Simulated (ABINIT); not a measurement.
**BiTeI (P3m1): a self-consistent loop beyond G0W0, cycle by cycle**

Wanted: G0W0 and self-consistent gaps of BiTeI (P3m1), with the cost of the cycles.

Calculated with ABINIT 10.8.3; LDA and many-body steps on it, plane waves.

**The experiments to reproduce.**

- Gap 0.38 eV: onset of interband transitions in optical conductivity (n-type crystal, Fermi level in conduction band); infrared reflectance, Kramers-Kronig; bulk crystal (single crystal, n-type about 5e19 cm-3) (“Temperature dependent infrared spectroscopy of the Rashba spin-splitting semiconductor BiTeI”, 2012, arxiv:1209.1656).

### Step 1. Starting point

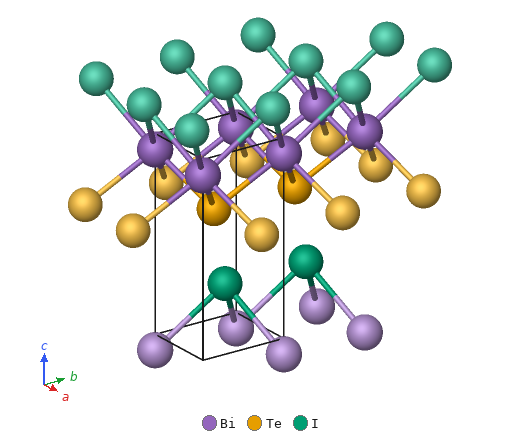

The starting structure, seen slightly off an axis (bismuth purple, tellurium orange, iodine teal). 1×2×1 cells are drawn. Some periodic images of atoms are drawn too.

 The runs that relaxed it are not among those shown. Spin-orbit coupling is left out unless a step names it.

### Step 2. Empty states on the mesh, 3×3×2 mesh, 126 bands

This step: ABINIT 10.8.3; DFT, LDA, plane waves, norm-conserving pseudopotentials.

The sums over transitions need many empty states on a uniform mesh; this step solves for them.

File run.abi:

```
acell 3*1.0 Angstrom
rprim 
  4.339000001720 -0.000000000399 0.000000000000
  -2.169500000514 3.757684228710 0.000000000000
  0.000000000000 0.000000000000 6.854000000000
ntypat 3
znucl 83 52 53
natom 3
typat 1 2 3
xred 
  -0.000000000000 -0.000000000000 0.921045105949
  0.666666666667 0.333333333333 0.674954292903
  0.333333333333 0.666666666667 0.223300591148
pp_dirpath "pseudos"
pseudos "Bi.upf, Te.upf, I.upf"
ecut 39
ngkpt 3 3 2
nshiftk 1
shiftk 0 0 0
kptopt 1
chksymbreak 0
iscf -2
irdden 1
istwfk *1
nband 126
nbdbuf 10
tolwfr 1e-09
nstep 60
prtvol 0
indata_prefix "in"
outdata_prefix "out"
tmpdata_prefix "tmp"
```

Run with:

```
OMP_NUM_THREADS=1 mpirun -n 8 abinit run.abi > log
```

Numbers of over 12 decimals in the logs are rounded to 6 here.

The program printed:

```text
.Version 10.8.3 of ABINIT. v10.8.2 released Aug 2026.

 Symmetries : space group P3 m 1 (#156); Bravais hP (primitive hexag.)
[... echo of the input left out ...]
== DATASET  1 ==================================================================
-   mpi_nproc: 8, omp_nthreads: 1 (-1 if OMP is not activated)
-    --> not optimal distribution: autoparal keyword recommended in input file <--

--- !DatasetInfo
iteration_state: {dtset: 1, }
dimensions: {natom: 3, nkpt: 6, mband: 126, nsppol: 1, nspinor: 1, nspden: 1, mpw: 8832, }
cutoff_energies: {ecut:  39.0, pawecutdg:  -1.0, }
[...]
1.52651    1.52651    1.54040    1.54040    1.57263    1.58746    1.58746    1.59592
   1.59592    1.62708    1.65954    1.65954    1.66912    1.68996    1.70287    1.71063
   1.71063    1.74631    1.74631    1.76673    1.76676    1.80067
 prteigrs : prtvol=0 or 1, do not print more k-points.

== END DATASET(S) ==============================================================
================================================================================

 -outvars: echo values of variables after computation  --------
            nband         126
             nkpt           6
          spgroup         156
 [... the other variables as echoed above ...]

 Calculation completed.
```

Wall time 1.7 min (8 MPI ranks of Arm Neoverse N1, shared host); peak memory 0.76 GiB; 13 min of CPU time.

This step gave:

| Property | Result |
| --- | --- |
| gap | 1.113 eV |
| k of the valence top | 0, 0, 0.5 |
| k of the conduction bottom | 0, 0, 0.5 |
| least direct gap | 1.113 eV |
| k points computed | 6 |
| lowest point of the top converged band, above the valence top | 40.51 eV |

On this mesh the gap is 1.113 eV.

The density comes from a self-consistent run that is not shown.

### Step 3. Screening, 3×3×2 mesh, 116 bands, screening to 108.8 eV

The RPA dielectric matrix is built and inverted for each q.

This step: RPA screening on LDA, plane waves, norm-conserving pseudopotentials.

Changes to run.abi since step 2:

```diff
@@ -21,10 +21,11 @@
 chksymbreak 0
-iscf -2
-irdden 1
 istwfk *1
-nband 126
-nbdbuf 10
-tolwfr 1e-09
-nstep 60
-prtvol 0
+occopt 1
+irdwfk 1
+optdriver 3
+nband 116
+ecuteps 4
+inclvkb 2
+awtr 1
+symchi 1
 indata_prefix "in"
```

The program printed:

```text
.Version 10.8.3 of ABINIT. v10.8.2 released Aug 2026.

 Symmetries : space group P3 m 1 (#156); Bravais hP (primitive hexag.)
[... echo of the input left out ...]
== DATASET  1 ==================================================================
-   mpi_nproc: 8, omp_nthreads: 1 (-1 if OMP is not activated)

--- !DatasetInfo
iteration_state: {dtset: 1, }
dimensions: {natom: 3, nkpt: 6, mband: 116, nsppol: 1, nspinor: 1, nspden: 1, mpw: 8832, }
cutoff_energies: {ecut:  39.0, pawecutdg:  -1.0, }
electrons: {nelect:   6.40000000E+01, charge:   0.00000000E+00, occopt:   1.00000000E+00, tsmear:   1.00000000E-02, }

 SCREENING: Calculation of the susceptibility and dielectric matrices

 Based on a program developped by R.W. Godby, V. Olevano, G. Onida, and L. Reining.
 Incorporated in ABINIT by V. Olevano, G.-M. Rignanese, and M. Torrent.
.Using double precision arithmetic ; gwpc =  8

[... cell and pseudopotentials left out ...]
--------------------------------------------------------------------------------

 ==== K-mesh for the wavefunctions ====
 Number of points in the irreducible wedge :     6
[... list of points left out ...]
 Together with  6 symmetry operations and time-reversal symmetry
 yields    18 points in the full Brillouin Zone.

 ==== Q-mesh for the screening function ====
 Number of points in the irreducible wedge :     6
[... list of points left out ...]
 Together with  6 symmetry operations and time-reversal symmetry
 yields    18 points in the full Brillouin Zone.

 setmesh: FFT mesh size selected  =    27x   27x   50
          total number of points  =        36450

 vcoul_init : cutoff-mode = AUXILIARY_FUNCTION
 q-points for optical limit:   1
     1)      0.000010    0.000020    0.000030

- screening: taking advantage of time-reversal symmetry
- Maximum band index for partially occupied states nbvw = 32
- Remaining bands to be divided among processors   nbcw = 84
- Number of bands treated by each node ~10

 Number of electrons calculated from density =   64.0000; Expected =   64.0000
 average of density, n =  0.084865
 r_s =    1.4117
 omega_plasma =   28.1009 [eV]

 calculating chi0 at frequencies [eV] :
  1    0.000000E+00    0.000000E+00
  2    0.000000E+00    2.810090E+01

--------------------------------------------------------------------------------
  q-point number  1        q = ( 0.000000, 0.000000, 0.000000) [r.l.u.]
--------------------------------------------------------------------------------
[... chi0 elements left out ...]
 For q-point:  0.000010 0.000020 0.000030
  dielectric constant =  15.6273
  dielectric constant without local fields =  18.8814

  Average fulfillment of the sum rule on Im[epsilon] for q-point    1 :     49.72  [%]
[... wings left out ...]
  q-point number  2        q = ( 0.333333, 0.000000, 0.000000) [r.l.u.]
--------------------------------------------------------------------------------
[... chi0 elements left out ...]
  Average fulfillment of the sum rule on Im[epsilon] for q-point    2 :     54.84  [%]

 [... 4 further q-points ...]
```

Elapsed: 73 s, on 8 MPI ranks; peak memory 2.2 GiB; 9.7 min of CPU time.

This step gave:

* ε∞ with local fields, on this mesh, along the program's q direction: 15.63
* the same without local fields: 18.88
* plasma frequency: 28.10 eV
* plane waves in the screening matrix: 299

Local fields lower ε∞ by 17 %. On a Γ-centred mesh this coarse the value itself is usually too large, while a short band sum pulls it down.

### Step 4. G0W0

The self-energy is evaluated for the states that the input lists, and the levels follow from it, in one-shot runs by the linearised quasiparticle equation.

This step: G0W0 on LDA, plane waves, norm-conserving pseudopotentials.

Changes to run.abi since step 3:

```diff
@@ -24,8 +24,17 @@
 irdwfk 1
-optdriver 3
+optdriver 4
 nband 116
+gwcalctyp 0
+ecutsigx 39
+symsigma 1
+nkptgw 2
+kptgw 
+  0.0000000000 0.0000000000 0.5000000000
+  0.0000000000 0.0000000000 0.0000000000
+bdgw 
+  30 35
+  30 35
 ecuteps 4
-inclvkb 2
-awtr 1
-symchi 1
+irdscr 1
+ppmodel 1
 indata_prefix "in"
```

The program printed:

```text
.Version 10.8.3 of ABINIT. v10.8.2 released Aug 2026.

 Symmetries : space group P3 m 1 (#156); Bravais hP (primitive hexag.)
[... echo of the input left out ...]
== DATASET  1 ==================================================================
-   mpi_nproc: 8, omp_nthreads: 1 (-1 if OMP is not activated)

--- !DatasetInfo
iteration_state: {dtset: 1, }
dimensions: {natom: 3, nkpt: 6, mband: 116, nsppol: 1, nspinor: 1, nspden: 1, mpw: 8832, }
cutoff_energies: {ecut:  39.0, pawecutdg:  -1.0, }
electrons: {nelect:   6.40000000E+01, charge:   0.00000000E+00, occopt:   1.00000000E+00, tsmear:   1.00000000E-02, }

 SIGMA: Calculation of the GW corrections

 Based on a program developped by R.W. Godby, V. Olevano, G. Onida, and L. Reining.
 Incorporated in ABINIT by V. Olevano, G.-M. Rignanese, and M. Torrent.
.Using double precision arithmetic ; gwpc =  8

[... cell and pseudopotentials left out ...]
--------------------------------------------------------------------------------

 ==== K-mesh for the wavefunctions ====
 Number of points in the irreducible wedge :     6
[... list of points left out ...]
 Together with  6 symmetry operations and time-reversal symmetry
 yields    18 points in the full Brillouin Zone.

 ==== Q-mesh for screening function ====
 Number of points in the irreducible wedge :     6
[... list of points left out ...]
 Together with  6 symmetry operations and time-reversal symmetry
 yields    18 points in the full Brillouin Zone.

 vcoul_init : cutoff-mode = AUXILIARY_FUNCTION
 q-points for optical limit:   1
     1)      0.000010    0.000020    0.000030
 setmesh: FFT mesh size selected  =    40x   40x   75
          total number of points  =       120000

 Number of electrons calculated from density =   64.0000; Expected =   64.0000
 average of density, n =  0.084865
 r_s =    1.4117
 omega_plasma =   28.1009 [eV]

 === KS Band Gaps ===
  >>>> For spin  1
   Minimum direct gap =   1.1126 [eV], located at k-point      :   0.0000  0.0000  0.5000
   Fundamental gap    =   1.1126 [eV], Top of valence bands at :   0.0000  0.0000  0.5000
                                       Bottom of conduction at :   0.0000  0.0000  0.5000
 SIGMA fundamental parameters:
 PLASMON POLE MODEL  1
 number of plane-waves for SigmaX                 8785
 number of plane-waves for SigmaC and W            299
 number of plane-waves for wavefunctions          8785
 number of bands                                   116
 number of independent spin polarizations            1
 number of spinorial components                      1
 number of k-points in IBZ                           6
 number of q-points in IBZ                           6
 number of symmetry operations                       6
 number of k-points in BZ                           18
 number of q-points in BZ                           18
 number of frequencies for dSigma/dE                 9
 frequency step for dSigma/dE [eV]                0.25
 number of omega for Sigma on real axis              0
 max omega for Sigma on real axis  [eV]           0.00
 zcut for avoiding poles [eV]                     0.10

 EPSILON^-1 parameters (SCR file):
 dimension of the eps^-1 matrix on file            299
 dimension of the eps^-1 matrix used               299
 number of plane-waves for wavefunctions          8785
 number of bands                                   116
 number of q-points in IBZ                           6
 number of frequencies                               2
 number of real frequencies                          1
 number of imag frequencies                          1

 matrix elements of self-energy operator (all in [eV])

 Perturbative Calculation

--- !SelfEnergy_ee
iteration_state: {dtset: 1, }
kpoint     : [   0.000,    0.000,    0.500, ]
spin       : 1
KS_gap     :    1.113
QP_gap     :    1.587
Delta_QP_KS:    0.474
data: !SigmaeeData |
     Band     E0 <VxcDFT>   SigX SigC(E0)      Z dSigC/dE  Sig(E)    E-E0       E
       30   4.036 -13.201 -15.295   1.876   0.789  -0.267 -13.374  -0.173   3.863
       31   4.036 -13.201 -15.295   1.876   0.789  -0.267 -13.374  -0.173   3.863
       32   4.650 -13.117 -14.061   1.131   0.794  -0.260 -12.969   0.148   4.798
       33   5.763 -11.988  -8.336  -2.879   0.805  -0.243 -11.366   0.622   6.385
       34   6.473 -12.278  -8.579  -2.821   0.800  -0.250 -11.575   0.703   7.176
       35   6.473 -12.278  -8.579  -2.821   0.800  -0.250 -11.575   0.703   7.176

--- !SelfEnergy_ee
iteration_state: {dtset: 1, }
kpoint     : [   0.000,    0.000,    0.000, ]
spin       : 1
KS_gap     :    2.320
QP_gap     :    2.768
Delta_QP_KS:    0.448
data: !SigmaeeData |
     Band     E0 <VxcDFT>   SigX SigC(E0)      Z dSigC/dE  Sig(E)    E-E0       E
[...]
33   6.211 -11.991  -8.406  -2.865   0.800  -0.251 -11.415   0.576   6.787
       34   6.761 -12.608  -8.877  -2.852   0.798  -0.253 -11.907   0.702   7.463
       35   6.761 -12.608  -8.877  -2.852   0.798  -0.253 -11.907   0.702   7.463

== END DATASET(S) ==============================================================
================================================================================

 -outvars: echo values of variables after computation  --------
           etotal      0.0000000000E+00
            nband         116
             nkpt           6
          spgroup         156
 [... the other variables as echoed above ...]

 Calculation completed.
```

Run time: 18 s. Hardware: 8 MPI ranks; peak memory 1.6 GiB.

Numbers from this step:

```
G0W0 gap on the points computed              : 1.587 eV
starting gap on the mesh                     : 1.113 eV
k of the valence top                         : 0, 0, 0.5
k of the conduction bottom                   : 0, 0, 0.5
Z at the valence top                         : 0.794
Z at the conduction bottom                   : 0.805
least direct G0W0 gap on the computed points : 1.587 eV
```

The gap on the mesh goes from 1.11 eV to 1.59 eV, a correction of +0.47 eV.

### Step 5. QSGW, cycle 1

This step: QSGW on LDA, plane waves, norm-conserving pseudopotentials.

Changes to run.abi since step 4:

```diff
@@ -26,12 +26,20 @@
 nband 116
-gwcalctyp 0
+gwcalctyp 28
 ecutsigx 39
-symsigma 1
-nkptgw 2
+symsigma 0
+nkptgw 6
 kptgw 
+  0.0000000000 0.0000000000 0.0000000000
+  0.3333333333 0.0000000000 0.0000000000
+  0.3333333333 0.3333333333 0.0000000000
   0.0000000000 0.0000000000 0.5000000000
-  0.0000000000 0.0000000000 0.0000000000
+  0.3333333333 0.0000000000 0.5000000000
+  0.3333333333 0.3333333333 0.5000000000
 bdgw 
-  30 35
-  30 35
+  24 38
+  24 38
+  24 38
+  24 38
+  24 38
+  24 38
 ecuteps 4
@@ -39,2 +47,3 @@
 ppmodel 1
+rhoqpmix 0.3
 indata_prefix "in"
```

The program printed:

```text
.Version 10.8.3 of ABINIT. v10.8.2 released Aug 2026.

 Symmetries : space group P3 m 1 (#156); Bravais hP (primitive hexag.)
[... echo of the input left out ...]
== DATASET  1 ==================================================================
-   mpi_nproc: 8, omp_nthreads: 1 (-1 if OMP is not activated)

--- !DatasetInfo
iteration_state: {dtset: 1, }
dimensions: {natom: 3, nkpt: 6, mband: 116, nsppol: 1, nspinor: 1, nspden: 1, mpw: 8832, }
cutoff_energies: {ecut:  39.0, pawecutdg:  -1.0, }
electrons: {nelect:   6.40000000E+01, charge:   0.00000000E+00, occopt:   1.00000000E+00, tsmear:   1.00000000E-02, }

 SIGMA: Calculation of the GW corrections

 Based on a program developped by R.W. Godby, V. Olevano, G. Onida, and L. Reining.
 Incorporated in ABINIT by V. Olevano, G.-M. Rignanese, and M. Torrent.
.Using double precision arithmetic ; gwpc =  8

[... cell and pseudopotentials left out ...]
--------------------------------------------------------------------------------

 ==== K-mesh for the wavefunctions ====
 Number of points in the irreducible wedge :     6
[... list of points left out ...]
 Together with  6 symmetry operations and time-reversal symmetry
 yields    18 points in the full Brillouin Zone.

 ==== Q-mesh for screening function ====
 Number of points in the irreducible wedge :     6
[... list of points left out ...]
 Together with  6 symmetry operations and time-reversal symmetry
 yields    18 points in the full Brillouin Zone.

 vcoul_init : cutoff-mode = AUXILIARY_FUNCTION
 q-points for optical limit:   1
     1)      0.000010    0.000020    0.000030
 setmesh: FFT mesh size selected  =    40x   40x   75
          total number of points  =       120000

 Number of electrons calculated from density =   64.0000; Expected =   64.0000
[...]
KS_gap     :    3.567
QP_gap     :    4.484
Delta_QP_KS:    0.917
data: !SigmaeeData |
     Band     E_DFT   <VxcDFT>   E(N-1)  <Hhartree>   SigX  SigC[E(N-1)]    Z     dSigC/dE  Sig[E(N)]  DeltaE  E(N)_pert E(N)_diago
[...]
--- !SelfEnergy_ee
iteration_state: {dtset: 1, }
kpoint     : [   0.333,    0.333,    0.500, ]
spin       : 1
KS_gap     :    2.395
QP_gap     :    3.315
Delta_QP_KS:    0.920
data: !SigmaeeData |
     Band     E_DFT   <VxcDFT>   E(N-1)  <Hhartree>   SigX  SigC[E(N-1)]    Z     dSigC/dE  Sig[E(N)]  DeltaE  E(N)_pert E(N)_diago
[...]
37    11.730    -9.620    11.730    21.350    -4.616    -4.245     1.000     0.000    -8.861     0.759    12.488    12.472
       38    11.753    -9.886    11.753    21.639    -4.910    -4.263     1.000     0.000    -9.173     0.713    12.466    12.500

 New Fermi energy :        2.098756E-01 Ha ,    5.711007E+00 eV

 === QP Band Gaps ===
  >>>> For spin  1
   Minimum direct gap =   1.7394 [eV], located at k-point      :   0.0000  0.0000  0.5000
   Fundamental gap    =   1.7394 [eV], Top of valence bands at :   0.0000  0.0000  0.5000
                                       Bottom of conduction at :   0.0000  0.0000  0.5000

 writing QP data on file : out_QPS

 Convergence of QP corrections
 >>>>> For spin  1 <<<<<
.  kptgw no:  1; Maximum DeltaE = (   0.000   0.000) for band index: 11
.  kptgw no:  2; Maximum DeltaE = (   0.453   0.021) for band index: 11
.  kptgw no:  3; Maximum DeltaE = (   0.513   0.038) for band index: 11
.  kptgw no:  4; Maximum DeltaE = (   0.605  -0.048) for band index: 11
.  kptgw no:  5; Maximum DeltaE = (  -0.521   0.003) for band index: 12
.  kptgw no:  6; Maximum DeltaE = (   0.529  -0.003) for band index: 11

== END DATASET(S) ==============================================================
================================================================================

 -outvars: echo values of variables after computation  --------
           etotal      0.0000000000E+00
            nband         116
             nkpt           6
          spgroup         156
 [... the other variables as echoed above ...]

 Calculation completed.
```

Run time: 2.7 min. Hardware: 8 MPI ranks; peak memory 3.3 GiB; 21 min of CPU time.

Numbers from this step:

| Quantity | Value |
| --- | --- |
| quasiparticle gap on the mesh | 1.740 eV |
| gap of the density functional on the mesh | 1.113 eV |
| k of the valence top | 0, 0, 0.5 |
| k of the conduction bottom | 0, 0, 0.5 |
| Z at the valence top | 1 |
| Z at the conduction bottom | 1 |
| least direct quasiparticle gap on the computed points | 1.740 eV |

Against G0W0 in ABINIT (3×3×2 mesh, 116 bands, screening to 108.8 eV, Godby-Needs plasmon pole), the gap moves by +0.153 eV.

[end of part 1 of 3]

[Paths, hosts, dates, memory and timing lines, banners, echoed tables and standing remarks are left out of the program output.]

[Logs are printed without paths, hosts, clocks, repeated set-up lines and the standing remarks that a program may print on its own settings, such as how far it seeks lower states.]

[Runs of the session that timed out or met a known fault of the program may be left out.]

[Hosts, paths, dates, database ids (printed as entryN), source tags and the programs' standing remarks are cut or masked in the printed files.]

[G0W0 gaps are taken among the corrected bands and points alone; a level outside them can change the order at an edge.]

[Where the unnamed code stands beside ABINIT at settings called matched, ABINIT's density can come from a denser mesh and the files from another edition; pairs whose starting gaps differed by over 0.03 eV were left out, so agreement reads better than it is.]
